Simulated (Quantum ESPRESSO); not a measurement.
**CrPdO2: parallel and opposed starts**

Does CrPdO2 prefer parallel or opposed moments, or none?

Calculated with Quantum ESPRESSO 7.5; PBE; plane waves with GBRV 1.5 PBE potentials, no spin-orbit coupling.

**Measured values to reproduce.**

For PdCrO2, delafossite (NaCl-flux-grown single crystal, zero field, 2 K), “Magnetic structure of the conductive triangular-lattice antiferromagnet PdCrO2” (2014, arxiv:1403.2804) gives, by single-crystal neutron diffraction, magnetic refinement: moment (ordered moment per Cr, 120-degree structure models (3) and (4)) 2.2 μB [model-dependent refined moment; no uncertainty given; coplanar and non-coplanar models …].

### 1. The starting structure

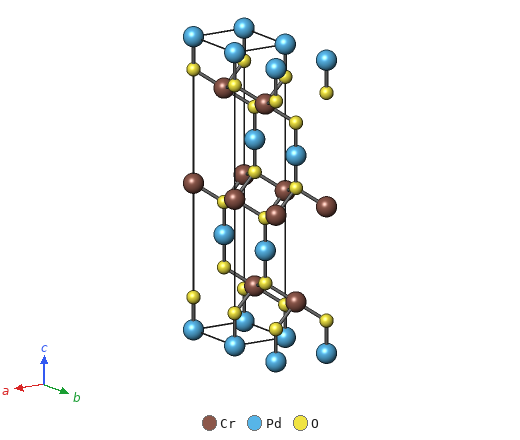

The cell as given, from a free direction (chromium brown, palladium blue, oxygen yellow). 1×2×1 cells are drawn. This picture shows the conventional cell, with its axes. Some periodic images of atoms are drawn too.

The cell comes from Materials Project 2023-11-01, a database of computed structures, and need not be the stable phase.

### 2. Run 1, typed as ferro +

The signs are those of the starting moments on the seeded atoms, the atoms that are given a moment.

Contents of pw.in:

```
&CONTROL
  calculation = 'scf'
  prefix = 'pwscf'
  outdir = './tmp'
  pseudo_dir = './pseudo'
  disk_io = 'nowf'
/
&SYSTEM
  ibrav = 0
  celldm(1) = 8
  nat = 4
  ntyp = 3
  ecutwfc = 40
  ecutrho = 280
  nbnd = 31
  occupations = 'smearing'
  smearing = 'fd'
  degauss = 0.00734986
  nspin = 2
  starting_magnetization(1) = 0.2143
  starting_magnetization(2) = 0
  starting_magnetization(3) = 0
/
&ELECTRONS
  conv_thr = 8d-09
  electron_maxstep = 150
  mixing_beta = 0.3
/
ATOMIC_SPECIES
Cr     51.9961 cr_pbe_v1.5.uspp.F.UPF
Pd    106.4200 pd_pbe_v1.4.uspp.F.UPF
O      15.9990 o_pbe_v1.2.uspp.F.UPF
CELL_PARAMETERS alat
   0.3477229035402    0.2007579119502    1.4218766217815
  -0.3477229035402    0.2007579119502    1.4218766217815
   0.0000000000000   -0.4015158239240    1.4218766217815
ATOMIC_POSITIONS crystal
Cr      0.5000000000    0.5000000000    0.5000000000
Pd      0.0000000000    0.0000000000    0.0000000000
O       0.8886740900    0.8886740900    0.8886740900
O       0.1113259100    0.1113259100    0.1113259100
K_POINTS automatic
8 8 8 0 0 0
```

Launch:

```sh
$ OMP_NUM_THREADS=1 mpirun -n 4 pw.x -nk 4 -in pw.in > pw.out
```

The log of the run:

```text
Program PWSCF v.7.5 starts

     Message from routine setup:
     using ibrav=0 with symmetry is DISCOURAGED, use correct ibrav instead

     K-points division:     npool     =       4
     Subspace diagonalization in iterative solution of the eigenvalue problem:

     G-vector sticks info
     --------------------
     sticks:   dense  smooth     PW     G-vecs:    dense   smooth      PW
     Sum        1415     817    281                24079    10449    2169

     Using Slab Decomposition

     bravais-lattice index     =            0
     lattice parameter (alat)  =       8.0000  a.u.
     unit-cell volume          =     304.9222 (a.u.)^3
     number of atoms/cell      =            4
     number of atomic types    =            3
     number of electrons       =        42.00
     number of Kohn-Sham states=           31
     kinetic-energy cutoff     =      40.0000  Ry
     charge density cutoff     =     280.0000  Ry
     scf convergence threshold =      8.0E-09
     mixing beta               =       0.3000
     number of iterations used =            8  plain     mixing
     Exchange-correlation= SLA  PW   PBE  PBE
                           (   1   4   3   4   0   0   0)

     celldm(1)=   8.000000  celldm(2)=   0.000000  celldm(3)=   0.000000
     celldm(4)=   0.000000  celldm(5)=   0.000000  celldm(6)=   0.000000

     crystal axes: (cart. coord. in units of alat)
               a(1) = (   0.347723   0.200758   1.421877 )
               a(2) = (  -0.347723   0.200758   1.421877 )
               a(3) = (   0.000000  -0.401516   1.421877 )

     reciprocal axes: (cart. coord. in units 2 pi/alat)
               b(1) = (  1.437927  0.830187  0.234432 )
               b(2) = ( -1.437927  0.830187  0.234432 )
               b(3) = (  0.000000 -1.660375  0.234432 )

     PseudoPot. # 1 for Cr read from file:
     cr_pbe_v1.5.uspp.F.UPF
     Pseudo is Ultrasoft + core correction, Zval = 14.0
     Generated by new atomic code, or converted to UPF format
     Using radial grid of  857 points,  6 beta functions with:
                l(1) =   0
                l(2) =   0
                l(3) =   1
                l(4) =   1
                l(5) =   2
                l(6) =   2
     Q(r) pseudized with  8 coefficients,  rinner =    0.950   0.950   0.950
                                                       0.950   0.950

     PseudoPot. # 2 for Pd read from file:
     pd_pbe_v1.4.uspp.F.UPF
     Pseudo is Ultrasoft + core correction, Zval = 16.0
     Generated by new atomic code, or converted to UPF format
     Using radial grid of  887 points,  6 beta functions with:
                l(1) =   0
                l(2) =   0
                l(3) =   1
                l(4) =   1
                l(5) =   2
                l(6) =   2
     Q(r) pseudized with  8 coefficients,  rinner =    1.130   1.130   1.130
                                                       1.130   1.130

     PseudoPot. # 3 for O  read from file:
     o_pbe_v1.2.uspp.F.UPF
     Pseudo is Ultrasoft + core correction, Zval =  6.0
     Generated by new atomic code, or converted to UPF format
     Using radial grid of  737 points,  5 beta functions with:
                l(1) =   0
                l(2) =   0
                l(3) =   1
                l(4) =   1
                l(5) =   2
     Q(r) pseudized with  8 coefficients,  rinner =    0.900   0.900   0.900
                                                       0.900   0.900

     atomic species   valence    mass     pseudopotential
     Cr               14.00    51.99610     Cr( 1.00)
     Pd               16.00   106.42000     Pd( 1.00)
     O                 6.00    15.99900     O ( 1.00)

     Starting magnetic structure
     atomic species   magnetization
     Cr              0.214
     Pd              0.000
     O               0.000

     12 Sym. Ops., with inversion, found

   Cartesian axes

     site n.     atom                  positions (alat units)
         1        Cr     tau(   1) = (   0.0000000  -0.0000000   2.1328149  )
         2        Pd     tau(   2) = (   0.0000000   0.0000000   0.0000000  )
         3        O      tau(   3) = (  -0.0000000  -0.0000000   3.7907547  )
         4        O      tau(   4) = (  -0.0000000  -0.0000000   0.4748751  )

     number of k points=    65  Fermi-Dirac smearing, width (Ry)=  0.0073
                       cart. coord. in units 2pi/alat
        k(    1) = (   0.0000000   0.0000000   0.0000000), wk =   0.0019531
        k(    2) = (   0.0000000  -0.2075468   0.0293040), wk =   0.0117188
        k(    3) = (   0.0000000  -0.4150936   0.0586080), wk =   0.0117188
        k(    4) = (   0.0000000  -0.6226405   0.0879120), wk =   0.0117188
        k(    5) = (   0.0000000   0.8301873  -0.1172160), wk =   0.0058594
        [... 60 further k-points ...]

     Dense  grid:    24079 G-vectors     FFT dimensions: (  64,  64,  64)

     Smooth grid:    10449 G-vectors     FFT dimensions: (  48,  48,  48)

     Check: negative core charge=   -0.000005
     Generating pointlists ...
     new r_m :   0.1921 (alat units)  1.5370 (a.u.) for type    1
     new r_m :   0.1959 (alat units)  1.5671 (a.u.) for type    2
     new r_m :   0.1921 (alat units)  1.5370 (a.u.) for type    3

     Initial potential from superposition of free atoms

     starting charge      40.5000, renormalised to      42.0000

     negative rho (up, down):  4.052E-02 4.022E-02
     Starting wfcs are   30 randomized atomic wfcs +    1 random wfcs

     Self-consistent Calculation

     iteration #  1     ecut=    40.00 Ry     beta= 0.30
     Davidson diagonalization with overlap
     ethr =  1.00E-02,  avg # of iterations =  6.1

     negative rho (up, down):  3.820E-02 3.833E-02

     total energy              =    -421.35002947 Ry
     estimated scf accuracy    <      39.98679010 Ry

     total magnetization       =     1.51 Bohr mag/cell
     absolute magnetization    =     1.72 Bohr mag/cell

     iteration #  2     ecut=    40.00 Ry     beta= 0.30
     Davidson diagonalization with overlap
     ethr =  1.00E-02,  avg # of iterations =  4.3

     negative rho (up, down):  3.971E-02 4.009E-02

     total energy              =    -436.07612519 Ry
     estimated scf accuracy    <      82.82959239 Ry

     total magnetization       =     0.24 Bohr mag/cell
     absolute magnetization    =     0.29 Bohr mag/cell

     iteration #  3     ecut=    40.00 Ry     beta= 0.30
     Davidson diagonalization with overlap
     ethr =  1.00E-02,  avg # of iterations =  5.2

     negative rho (up, down):  3.995E-02 4.035E-02

     total energy              =    -440.24898782 Ry
     estimated scf accuracy    <      16.86678788 Ry

     total magnetization       =     0.00 Bohr mag/cell
     absolute magnetization    =     0.14 Bohr mag/cell

     [... further iterations left out ...]

     iteration # 24     ecut=    40.00 Ry     beta= 0.30
     Davidson diagonalization with overlap
     ethr =  7.31E-09,  avg # of iterations =  2.0

     negative rho (up, down):  3.980E-02 4.361E-02

     total energy              =    -438.90067343 Ry
     estimated scf accuracy    <       0.00000222 Ry

     total magnetization       =     2.84 Bohr mag/cell
     absolute magnetization    =     2.93 Bohr mag/cell

     iteration # 25     ecut=    40.00 Ry     beta= 0.30
     Davidson diagonalization with overlap
     ethr =  5.30E-09,  avg # of iterations =  1.0

     negative rho (up, down):  3.980E-02 4.360E-02

     total energy              =    -438.90067382 Ry
     estimated scf accuracy    <       0.00000031 Ry

     total magnetization       =     2.84 Bohr mag/cell
     absolute magnetization    =     2.93 Bohr mag/cell

     iteration # 26     ecut=    40.00 Ry     beta= 0.30
     Davidson diagonalization with overlap
     ethr =  7.31E-10,  avg # of iterations =  1.1

     negative rho (up, down):  3.980E-02 4.360E-02

     total energy              =    -438.90067386 Ry
     estimated scf accuracy    <       0.00000003 Ry

     total magnetization       =     2.84 Bohr mag/cell
     absolute magnetization    =     2.94 Bohr mag/cell

     iteration # 27     ecut=    40.00 Ry     beta= 0.30
     Davidson diagonalization with overlap
     ethr =  6.07E-11,  avg # of iterations =  2.0

     negative rho (up, down):  3.980E-02 4.360E-02

     Magnetic moment per site  (integrated on atomic sphere of radius R)
     atom   1 (R=0.192)  charge= 10.9020  magn=  2.3052
     atom   2 (R=0.196)  charge= 12.0094  magn=  0.0194
     atom   3 (R=0.192)  charge=  5.4784  magn= -0.0005
     atom   4 (R=0.192)  charge=  5.4784  magn= -0.0005

     End of self-consistent calculation

     Number of k-points >= 100: set verbosity='high' to print the bands.

     the Fermi energy is    13.3574 ev

!    total energy              =    -438.90067386 Ry
     estimated scf accuracy    <          7.7E-09 Ry
     smearing contrib. (-TS)   =      -0.00379904 Ry
     internal energy E=F+TS    =    -438.89687482 Ry

     The total energy is F=E-TS. E is the sum of the following terms:
     one-electron contribution =    -159.63860914 Ry
     hartree contribution      =     106.09227708 Ry
     xc contribution           =     -68.53866614 Ry
     ewald contribution        =    -316.81187661 Ry

     total magnetization       =     2.84 Bohr mag/cell
     absolute magnetization    =     2.94 Bohr mag/cell

     convergence has been achieved in  27 iterations

=------------------------------------------------------------------------------=
   JOB DONE.
=------------------------------------------------------------------------------=
```

It took 2.9 min on 4 MPI ranks of Arm Neoverse V1, shared host; peak memory 0.5 GiB.

Spin moment in the atom's sphere by atom:

```tsv
atom	spin moment in the atom's sphere (μB)
Cr1	2.31
Pd2	0.02
O3	0.00
O4	0.00
```

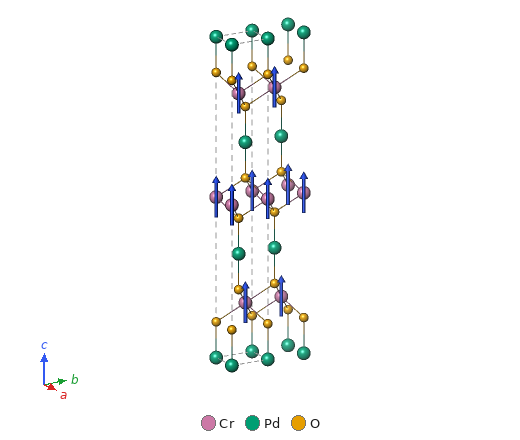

Spin moment in the atom's sphere as arrows, the longest 2.31 μB. Up and down stand for the sign. Arrows give size and sign along the axis of quantisation, drawn up and down the page. 1×2×1 conventional cells are drawn. Some periodic images of atoms are drawn too.

Numbers from this step:

* smearing term TS: 0.05169 eV
* magnetization: 2.845 μB
* absolute magnetization: 2.936 μB
* final state: ferromagnetic

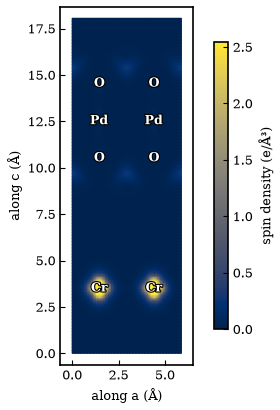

Spin density in the ac plane of the conventional cell at fractional y = 0.000, with atoms of Cr and Pd and O within 0.2 Å of it. The map starts off the cell's origin, so that atoms lie inside it.

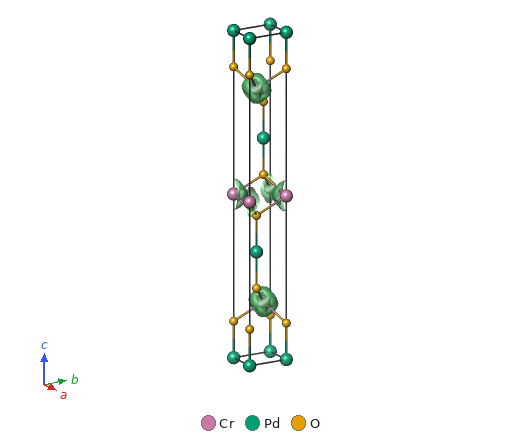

Surface of spin density = 0.34 e/Å³, which holds about 70 % of the integral of its size.

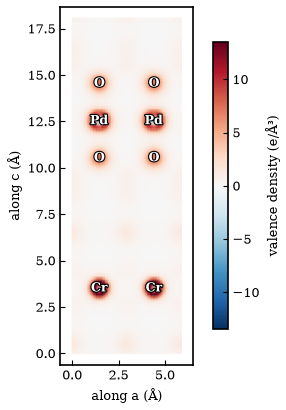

Valence density in the ac plane of the conventional cell at fractional y = 0.000, with atoms of Cr and Pd and O within 0.2 Å of it. It is the smooth field of the valence electrons, not physical close to the nuclei. The map starts off the cell's origin, so that atoms lie inside it.

[end of part 1 of 2]

[Logs and program files are shortened in this print: banners, set-up blocks, solver, clock and traceback lines can be left out without a mark of their own.]

[Logs are printed without paths, hosts, clocks, repeated set-up lines and the standing remarks that a program may print on its own settings, such as how far it seeks lower states.]

[Hosts, paths, dates, database ids (printed as entryN), source tags and the programs' standing remarks are cut or masked in the printed files.]

[Where a cell is said to come from a database of computed structures, the database is the Materials Project.]
